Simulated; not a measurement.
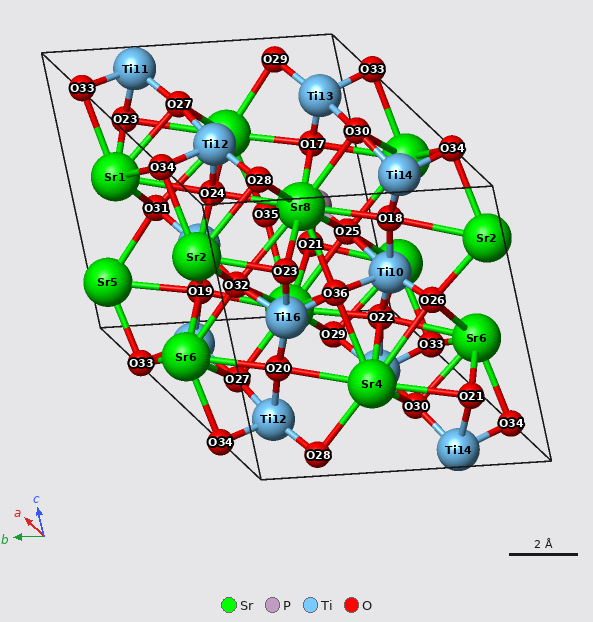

**Figure 1.** The structure (ball-and-stick view of the cell of the calculation, seen at an oblique angle; atoms are numbered from 1 in the order of the input). An atom can appear more than once, as a periodic image.

## Single-point calculation of Sr8Ti7PO20 (part 1 of 2)

Sr8Ti7PO20 (defect cell, 36 atoms in the cell), computed with DFT PBE, scalar-relativistic, plane waves, PAW, spin-polarised.

The structure derives from a Materials Project entry. Figures and captions count atoms from 1; the log counts them from 0 in places.

Input file
```yaml
crystal:
  lattice:
    - [0.0, 0.0, -7.880074]
    - [7.81546, 0.0, -3.940037]
    - [0.0, -7.950674, -3.940037]
  atoms:
    - { symbol: Sr, position: [0.6248419902, 0.0021839241, 0.7569466555] }
    - { symbol: Sr, position: [0.1109029622, 0.0081785178, 0.7506278572] }
    - { symbol: Sr, position: [0.6282235058, 0.5046550223, 0.2411198972] }
    - { symbol: Sr, position: [0.1154636184, 0.5024846165, 0.251431406] }
    - { symbol: Sr, position: [0.8864779492, -0.0095151439, 0.2277099853] }
    - { symbol: Sr, position: [0.3744976189, 0.001960207, 0.2407410705] }
    - { symbol: Sr, position: [0.8726270276, 0.4862499272, 0.7392898216] }
    - { symbol: Sr, position: [0.3851280861, 0.4982890359, 0.7465375891] }
    - { symbol: P, position: [0.8629780792, 0.2416174585, 0.4679565301] }
    - { symbol: Ti, position: [0.3826842743, 0.244037565, 0.4923770377] }
    - { symbol: Ti, position: [0.8749039734, 0.7496901323, -0.0055843571], spin: -0.09 }
    - { symbol: Ti, position: [0.3760975437, 0.7502568215, -0.0049879836], spin: -0.09 }
    - { symbol: Ti, position: [0.617630623, 0.2518359588, 0.004673534], spin: -0.04 }
    - { symbol: Ti, position: [0.130266662, 0.2516423597, -0.013126726], spin: -0.04 }
    - { symbol: Ti, position: [0.6153604794, 0.7729222072, 0.4979080667], spin: -0.06 }
    - { symbol: Ti, position: [0.1324330802, 0.7368110122, 0.4991409335], spin: -0.04 }
    - { symbol: O, position: [0.710620939, 0.2741358816, 0.7805676583] }
    - { symbol: O, position: [0.2623545362, 0.2589184148, 0.7554222467] }
    - { symbol: O, position: [0.7489513566, 0.7440025869, 0.2550209597], spin: 0.01 }
    - { symbol: O, position: [0.2476480605, 0.7536480104, 0.2519456095] }
    - { symbol: O, position: [-0.0138032443, 0.2316463495, 0.2612520045] }
    - { symbol: O, position: [0.5084399326, 0.2541819201, 0.2603868311] }
    - { symbol: O, position: [-0.0077342997, 0.769571177, 0.7464382314], spin: 0.01 }
    - { symbol: O, position: [0.5107946876, 0.7349658259, 0.7432712614] }
    - { symbol: O, position: [0.6397223123, 0.2481844165, 0.4981655623] }
    - { symbol: O, position: [0.1697163215, 0.2140392672, 0.5067597573] }
    - { symbol: O, position: [0.6374116887, 0.7294144453, -0.0046855302], spin: 0.01 }
    - { symbol: O, position: [0.1350427681, 0.7311756961, -0.0013213442], spin: 0.01 }
    - { symbol: O, position: [0.8711474145, 0.2691978988, -0.0027625277] }
    - { symbol: O, position: [0.3481376274, 0.2697036766, 0.0275558309] }
    - { symbol: O, position: [0.860613849, 0.784911832, 0.4982195605] }
    - { symbol: O, position: [0.3537782373, 0.7881080428, 0.4995555207] }
    - { symbol: O, position: [0.741464719, 0.0006043423, 0.0150022192] }
    - { symbol: O, position: [0.2571783186, -0.0013356491, -0.0054820352], spin: 0.01 }
    - { symbol: O, position: [0.7936018082, 0.4457652891, 0.4890216587] }
    - { symbol: O, position: [0.2437327198, 0.5060953078, 0.5114739055] }
magnetization:
  spin_polarized: true
basis:
  ecutwfc: 420
  fft_grid_basis: typed
kpoints:
  mp_grid: { grid: [2, 2, 2] }
hamiltonian:
  xc: pbe
  pseudopotentials: { kind: paw }
scf:
  occupations: { method: gaussian, width: 0.05 }
  n_extra_bands: 14
output:
  forces: true
  stress: false
  eigenvalues: true
  bader: false
  write_density: false
  volumetric_format: npy
  populations: true
  band_densities:
    - { e_range: [-0.25, 0.25] }
    - { e_range: [-1.2, 0.0] }
    - { e_range: [0.0, 1.2] }
    - { e_range: [-2.26, -1.75] }
  dos:
    e_range: [-30, 8]
    de: 0.02
    method: { smearing: { sigma: 0.03, scheme: gaussian } }
    projected: { site_lists: { O: [O], P: [P], Sr: [Sr], Ti: [Ti] } }
checkpoint:
  read: start.run
  write: ck
  compress: false
  write_wavefunctions: false
  write_every: 100000
```

Machine: 4 threads of Arm Neoverse V1, 24 GiB of memory available, shared host.

Launched with:
```bash
dft run input.yaml --threads 4 --pin off --max-ram 10240MiB --backend cpu --events-out ev --progress --plain --runs-dir out
```

The program's output
```
Warning: the band count 159 (scf.n_extra_bands) hosts the net moment |M| = 0.3100 μB (N_el = 289) but caps the reachable moment at 2·n_bands − N_el = 29.0000 μB, below the 181 bands that the automatic rule leaves for it — a moment growing past the seed, or the majority channel's smearing tail, pins there with fewer empty majority states than that count leaves; raise or omit scf.n_extra_bands unless the cap is intended
Warning: checkpoint.read: spin seed differs: saved 56bc4f16dcdd…, current 035ea59ba4cb…; the loaded state replaces the seed-built initial guess (but the starting_ns of a DFT+U solve that opens without the state's occupation matrices), so the run may converge into the producing seed's basin, or, where the symmetry group that follows from this deck's starting moments and starting_ns does not hold the saved magnetisation, lose that magnetisation at its first build. Where atoms have moved since the state was saved, this difference can also decide whether moments are moved with them. A self-consistent run of this deck without the state starts from its starting moments and, under a DFT+U term, its starting_ns
scf.n_extra_bands = 14 over 145 filled bands (N_el = 289.0): the run solves 159 bands
Engine: dft, aarch64-unknown-linux-gnu
Pseudopotentials: kind: paw
Pseudopotential: Sr, paw, valence charge 10, recommended cutoff 420 eV (normal), Sr.paw
Pseudopotential: P, paw, valence charge 5, recommended cutoff 420 eV (normal), P.paw
Pseudopotential: Ti, paw, valence charge 12, recommended cutoff 420 eV (normal), Ti.paw
Pseudopotential: O, paw, valence charge 6, recommended cutoff 420 eV (normal), O.paw
Functional definition: PBE
  parameter kappa = 0.804
  parameter beta = 0.06672455060314922
  exchange = pbe_x(kappa = kappa, mu = beta*pi^2/3)
  correlation = pbe_c(beta = beta)
Crystal: 36 atoms, lattice volume = 489.653 Å³
Basis set: ecut = 420 eV, 9581 PW (Γ), exchange–correlation on 108×120×120 points (8 copies of the dense FFT grid, shifted against one another)
Bands: 159, of which v1, the nominal top of the filled ones, is band 145 counted from 1 (144 counted from 0)
Symmetry: 1 space group operations
Space group: P1 (ITA 1), of the structure as read, at distance tolerance 7.9e-5 Å
Magnetic group: BNS 1.1 (UNI 1), of the structure as read, at distance tolerance 7.9e-5 Å
k-points: 8
Non-local potential: Sr, projectors of the file, l = 0: 3, l = 1: 2, l = 2: 2
Non-local potential: P, projectors of the file, l = 0: 2, l = 1: 2, l = 2: 2
Non-local potential: Ti, projectors of the file, l = 0: 3, l = 1: 2, l = 2: 3, l = 3: 1
Non-local potential: O, projectors of the file, l = 0: 2, l = 1: 2, l = 2: 1
PAW form: soft (Blöchl's): semilocal exchange-correlation on the pseudo side does not see the compensation charge
PAW one-centre angular grid: Sr, 110 points (default); XC on 64 Gauss nodes
PAW one-centre angular grid: P, 110 points (default); XC on 64 Gauss nodes
PAW one-centre angular grid: Ti, 590 points (default); XC on 64 Gauss nodes
PAW one-centre angular grid: O, 110 points (default); XC on 64 Gauss nodes
Initial density: read from a saved state, or passed on in memory by an earlier SCF of this step, an earlier step, the calling program or the single point that the run made first
Stability of the state it starts from, as read at its close in the collinear treatment: not read negative (Ritz values of 1 − χ₀K, real part plus size of imaginary part, from 0.73 to 0.88, by its mixing steps under no symmetry); its run was given moments
Starting moments: Σ|m| = 0.41 μB on 11 of 36 sites; this step starts from the density that it was given
Initial wavefunctions: pseudopotential atomic-orbital guess
Functional: x = pbe(κ = 0.804, μ = 0.2195149727645171), c = pbe(β = 0.06672455060314922)
iter 1 solved again at ethr=1.41e-7 eV; its pass at ethr=3.10e-3 eV (dr2=4.08e-4 eV) is discarded
SCF iter   1: F=—  HF=-58006.480068 eV  |F-HF|=—  |Δ(HF+E_count)|=         —  Δρ=1.59e-6 (↑7.35e-7 ↓1.59e-6)  dr2=3.41e-8  dr2_m=1.61e-9  M=-0.516 μB ∫|m|=0.712 μB  β_m=0.30  ethr=1.41e-7  ⟨swp⟩=5.2  Hψ=22065  notcnv=0
eigensolver tolerance schedule: the retry pair's looser diagonalisation over-reported the residual by 11962.54 of it (diagonalisation noise at 1.20 of the residual, at the tolerance the schedule requests for it); recorded, not acted on — ethr = c·dr2/N_el stays at c = 1.0e-1
preconditioner: auto → Kerker (q_TF=auto, 2.499 Å⁻¹)  [metal: Δε(μ)=0.019 eV  Ē_g=11.230 eV  σ=0.050 eV  W_gap=0.21  n_scr=142 (ndim 8)  ℏωp=24.7 eV  f_vac=0.000  D(μ)=8.39/eV (n_scr^D=38)]
spin=Collinear: Kerker preconditioning applied to the charge; magnetization (m = ρ↑ − ρ↓) channel mixes plain (no charge-response kernel on spin).
SCF iter   2: F=—  HF=-58006.480477 eV  |F-HF|=—  |Δ(HF+E_count)|=   4.09e-4  Δρ=8.20e-7 (↑5.57e-7 ↓8.20e-7)  dr2=1.79e-8  dr2_m=1.87e-10  M=-0.516 μB ∫|m|=0.712 μB  β_m=0.25  ethr=1.18e-11  ⟨swp⟩=7.8  Hψ=15112  notcnv=0
SCF iter   3: F=-58006.480477 eV  HF=-58006.480477 eV  |F-HF|=1.64e-9  |Δ(HF+E_count)|=   1.00e-9  Δρ=3.12e-7 (↑2.25e-7 ↓3.12e-7)  dr2=2.28e-9  dr2_m=9.57e-11  M=-0.516 μB ∫|m|=0.712 μB  ethr=6.20e-12  ⟨swp⟩=1.4  Hψ=5632  notcnv=0
SCF 1 converged in 3 iterations: F = -58006.480477 eV  dr2 = 2.28e-9
  greatest PAW one-centre occupation: 0.999 electrons in one spin orbital (limit 2), on the Ti atom at site 15 (counted from 0), in its partial waves of l = 0
NSCF: frozen V_eff on 8 k-points
SCF converged after 3 iterations
Magnetization: -0.5156 μB (144.2422 up, 144.7578 down)
Absolute magnetization: 0.7122 μB (∫|ρ↑−ρ↓|, with the PAW one-centre terms)
Spin contamination: 0.0118 ħ² per cell (⟨S²⟩ above its minimum at these occupations)
Per-site moments (μB) at R_I (Å): [(-0.0012091998273503536, 1.0964751696955337), (-0.0010855860515850619, 1.0473237599791796), (-0.0014919170203785959, 1.0839500260454829), (-0.0011176895739805287, 1.0499930420098686), (-0.0008478552469264894, 1.062416387348967), (-0.0009268905274171041, 1.0935487783262987), (0.0005472367601077763, 1.0643232056652132), (0.00040681037371018467, 1.0467592250526077), (-3.806501805638261e-5, 0.6735914630323784), (0.0026729020616707, 0.7256602079131056), (-0.08873671350886746, 0.8061284079635915), (-0.08777399521106448, 0.8010044088442395), (-0.03518475002058159, 0.7389449309461431), (-0.044293606600000895, 0.7622189984143389), (-0.0551192924578578, 0.8020581695380758), (-0.039435019949855266, 0.7449296012272055), (0.0006449238076576131, 0.7389449309461431), (0.0017107024103434735, 0.7622189984143389), (0.0060395477995861604, 0.8020581695380758), (0.004268394453766489, 0.8125300076711198), (-0.0005683436382811367, 0.6804023823185242), (-0.0019597948178860206, 0.7630746462007103), (0.005270439517887438, 0.8158726615294771), (0.004677844182757009, 0.8139615767712909), (0.00018178595927855054, 0.6735914630323784), (-0.00036263959874257375, 0.7256602079131056), (0.005712832633894394, 0.8061284079635915), (0.0056178922763535435, 0.8110342109214124), (0.003162792378877639, 0.7996280940243431), (0.0034582152502476643, 0.8152732133482233), (0.002777848626114769, 0.8181104103545674), (0.0026350796337421775, 0.8203768627820212), (0.0041789810915997564, 0.810722523250572), (0.005828569714030757, 0.8010044088442395), (-0.00030797710258414357, 0.676518510424904), (-0.0017959513387219394, 0.7449296012272055)]
Free energy (F): -58006.480477 eV
Harris-Foulkes:  -58006.480477 eV  (|F-HF|=1.64e-9)
Internal energy: -58006.469985 eV  (E = F + TS)
E sigma→0 (E₀):  -58006.475231 eV
Entropy (-TS):   -0.010492 eV (-0.291 meV/atom)
Fermi energy:    11.596785 eV
--- Per-component energies (eV) ---
  E_band       = -1764.884606
  E_kinetic    = 7468.128929
  E_local      = -18604.363601  (includes V_loc(G=0)·N_el)
  E_nonlocal   = 2640.529290
  E_hartree    = 6539.363492
  E_xc         = -3628.512426
  E_vxc        = -4123.895626  (∫ρ·V_xc dr)
  E_paw        = -32609.073066  (= ΣΔE_a)
  E_vpaw       = -2224.060711  (= ΣTr[D̂ρ^β])
  E_aug_tail   = 0.049777  (compensation charges beyond the density's cutoff)
  E_ewald      = -19812.592380
  E_smearing   = -0.010492  (= −TS)
  E_closure    = -0.000000  (closes the sum)
  Σ components = -58006.480477   (vs F -58006.480477, Δ=0.00e0)
```

Run time: the run behind this (36 atoms in its input, 3 SCF iterations) took 1.9 min of wall time on 4 threads of Arm Neoverse V1. The machine was shared, so the time is rough. The program was a development build.
